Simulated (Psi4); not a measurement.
# wB97M-V/cc-pVTZ run of HBr (SMILES Br)

Aim: the vertical ionisation energy of HBr at wB97M-V/cc-pVTZ, from 2 runs. 

The calculation is run with Psi4 1.11.

**The experiment to reproduce.**

From NIST CCCBDB, for the gas: dipole moment 0.83 D.

The results are compared with them further down.

## (1) The system as given

The species is HBr (2 atoms), meant as a singlet with charge 0. As SMILES, `Br`. Geometry: relaxed at PBE0-D4/def2-TZVP.

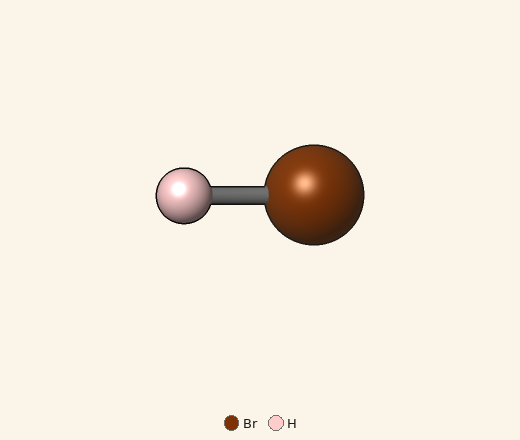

Viewed from a chosen angle; bromine brown, hydrogen pink.

## (2) The energy at wB97M-V/cc-pVTZ

brh.xyz

```xyz
2
BrH
Br    -0.603220     0.217960    -0.305050
H      0.603220    -0.217960     0.305050
```

run.py

```python
import numpy as np
from ase.calculators.psi4 import Psi4
from ase.io import read

mol = read('brh.xyz')
calc = Psi4(atoms=mol, method='wb97m-v', basis='cc-pVTZ', memory='2200MB', num_threads=1, charge=0, multiplicity=1, label='brh')
calc.psi4.set_options({'puream': True, 'e_convergence': 1e-09, 'd_convergence': 1e-08, 'scf_type': 'pk', 'dft_radial_points': 99, 'dft_spherical_points': 590})
mol.calc = calc

print(f'energy: {mol.get_potential_energy():.6f} eV')
```

On the command line:

```bash
$ python run.py
```

brh.dat:

```text
[...]
  Running in c1 symmetry.
[...]
  Nuclear repulsion =   13.038750007487819
[...]
  Multiplicity = 1
[...]
  Nalpha       = 18
  Nbeta        = 18
[...]
    Number of basis functions: 57
[...]
   @RKS iter   1: -2574.41789213043467   -1.31917e+00   1.92284e-02 DIIS/ADIIS
[...]
   @RKS iter   9: -2574.65509608291632   -8.18545e-12   6.37421e-09 DIIS
[...]
    Orbital Energies [Eh]
    ---------------------
    Doubly Occupied:
       1A   -483.520661     2A    -62.825645     3A    -56.512554
       4A    -56.509552     5A    -56.509552     6A     -8.905655
       7A     -6.690875     8A     -6.679715     9A     -6.679715
      10A     -2.773009    11A     -2.769326    12A     -2.769326
      13A     -2.760654    14A     -2.760654    15A     -0.915152
      16A     -0.540831    17A     -0.405290    18A     -0.405290
[...]
  @RKS Final Energy: -2574.65509608291632
   => Energetics <=
    Nuclear Repulsion Energy =             13.0387500074878186
    One-Electron Energy =               -3608.5014082676789258
    Two-Electron Energy =                1093.8503875742037508
    DFT Exchange-Correlation Energy =     -73.1946744741042750
    Empirical Dispersion Energy =           0.0000000000000000
    VV10 Nonlocal Energy =                  0.1518490771757105
    Total Energy =                      -2574.6550960829158612
[...]
 Multipole Moments:
 ------------------------------------------------------------------------------------
     Multipole            Electronic (a.u.)      Nuclear  (a.u.)        Total (a.u.)
 ------------------------------------------------------------------------------------
 L = 1.  Multiply by 2.5417464519 to convert [e a0] to [Debye]
 Dipole X            :         -0.9316847            1.2449295            0.3132448
 Dipole Y            :          0.3366433           -0.4498273           -0.1131840
 Dipole Z            :         -0.4711555            0.6295643            0.1584088
 Magnitude           :                                                    0.3688174
[...]
```

Standard output:

```text
energy: -70059.933699 eV
```

It took 35 s on 1 thread of Intel Xeon at 2.70GHz, shared host; peak memory 1.5 GiB.

## (3) The doublet cation

job.json

```json
{
  "schema_name": "qcschema_input",
  "schema_version": 1,
  "molecule": {
    "schema_name": "qcschema_molecule",
    "schema_version": 2,
    "symbols": ["Br", "H"],
    "geometry": [-1.13992059, 0.41188471, -0.57646095, 1.13992059, -0.41188471, 0.57646095],
    "molecular_charge": 1,
    "molecular_multiplicity": 2,
    "fix_symmetry": "c1"
  },
  "driver": "energy",
  "model": {
    "method": "wb97m-v",
    "basis": "cc-pVTZ"
  },
  "keywords": {
    "reference": "uks",
    "puream": true,
    "e_convergence": 1e-09,
    "d_convergence": 1e-08,
    "scf_type": "pk",
    "dft_radial_points": 99,
    "dft_spherical_points": 590,
    "maxiter": 100
  }
}
```

On the command line:

```bash
$ psi4 --qcschema job.json -n 1 --memory 2200MB
```

stdout:

```text
[...]
  Running in c1 symmetry.
[...]
  Nuclear repulsion =   13.038750043586015
[...]
  Multiplicity = 2
[...]
  Nalpha       = 18
  Nbeta        = 17
[...]
    Number of basis functions: 57
[...]
   @UKS iter   1: -2574.08232344456383   -9.83599e-01   1.66497e-02 ADIIS/DIIS
[...]
   @UKS iter  10: -2574.22578787272278   -1.31877e-11   7.18185e-09 DIIS
[...]
   @S^2 Observed:                7.525122828E-01
[...]
    Orbital Energies [Eh]
    ---------------------
    Alpha Occupied:
       1A   -483.919785     2A    -63.220928     3A    -56.911394
       4A    -56.906437     5A    -56.903248     6A     -9.300236
       7A     -7.089859     8A     -7.078303     9A     -7.066560
      10A     -3.171512    11A     -3.169948    12A     -3.160749
      13A     -3.152502    14A     -3.151400    15A     -1.291532
      16A     -0.879207    17A     -0.795484    18A     -0.749679
    Alpha Virtual:
      19A     -0.216069    20A     -0.018231    21A      0.055906
      22A      0.063107    23A      0.072752    24A      0.075375
      25A      0.097005    26A      0.122567    27A      0.123133
[...]
  @UKS Final Energy: -2574.22578787272278
   => Energetics <=
    Nuclear Repulsion Energy =             13.0387500435860151
    One-Electron Energy =               -3594.6816373887772897
    Two-Electron Energy =                1080.3120638057594078
    DFT Exchange-Correlation Energy =     -73.0440809816750232
    Empirical Dispersion Energy =           0.0000000000000000
    VV10 Nonlocal Energy =                  0.1491166483842492
    Total Energy =                      -2574.2257878727227762
[...]
 Multipole Moments:
 ------------------------------------------------------------------------------------
     Multipole            Electronic (a.u.)      Nuclear  (a.u.)        Total (a.u.)
 ------------------------------------------------------------------------------------
 L = 1.  Multiply by 2.5417464519 to convert [e a0] to [Debye]
 Dipole X            :         -0.0000000            0.0000000           -0.0000000
 Dipole Y            :          0.0000000            0.0000000            0.0000000
 Dipole Z            :         -0.8711149            1.4657917            0.5946768
 Magnitude           :                                                    0.5946768
[...]
```

The result, in JSON:

```text
{
 "driver": "energy",
 "model": {
  "method": "wb97m-v",
  "basis": "cc-pVTZ"
 },
 "success": true,
 "return_result": -2574.225787872723,
 "properties": {
  "calcinfo_nbasis": 57,
  "calcinfo_nmo": 57,
  "calcinfo_nalpha": 18,
  "calcinfo_nbeta": 17,
  "calcinfo_natom": 2,
  "nuclear_repulsion_energy": 13.038750043586015,
  "return_energy": -2574.225787872723,
  "scf_one_electron_energy": -3594.6816373887773,
  "scf_two_electron_energy": 1080.3120638057594,
  "scf_vv10_energy": 0.14911664838424918,
  "scf_xc_energy": -73.04408098167502,
  "scf_dipole_moment": [-1.0207357252255711e-15, 2.070860026569987e-15, 0.5946768381818042],
  "scf_total_energy": -2574.225787872723,
  "scf_iterations": 10
 }
}
```

Run time: 36 s. Hardware: 1 thread of Intel Xeon at 2.70GHz, shared host; peak memory 1.5 GiB.

## (4) Outcome

At wB97M-V/cc-pVTZ:

```
                                          quantity           value
                         singlet HBr: total energy  -2574.65510 Eh
                        singlet HBr: dipole moment          0.94 D
                          singlet HBr: HOMO energy       -11.03 eV
                          singlet HBr: LUMO energy         1.67 eV
                        singlet HBr: HOMO–LUMO gap        12.70 eV
                      doublet cation: total energy  -2574.22579 Eh
doublet cation: HOMO energy (highest over α and β)       -19.94 eV
 doublet cation: LUMO energy (lowest over α and β)       -12.32 eV
                              doublet cation: ⟨S²⟩           0.753
vertical ionisation energy (to the doublet cation)       11.682 eV
```

**Reading.** Removing an electron at fixed nuclei costs 11.68 eV (1127 kJ/mol). The negative HOMO energy of the first species, 11.03 eV, lies 0.65 eV below that difference. At wB97M-V/cc-pVTZ: Experiment gives 0.83 D for the dipole moment (NIST CCCBDB), so the computed value is 0.11 D (13 %) too high.
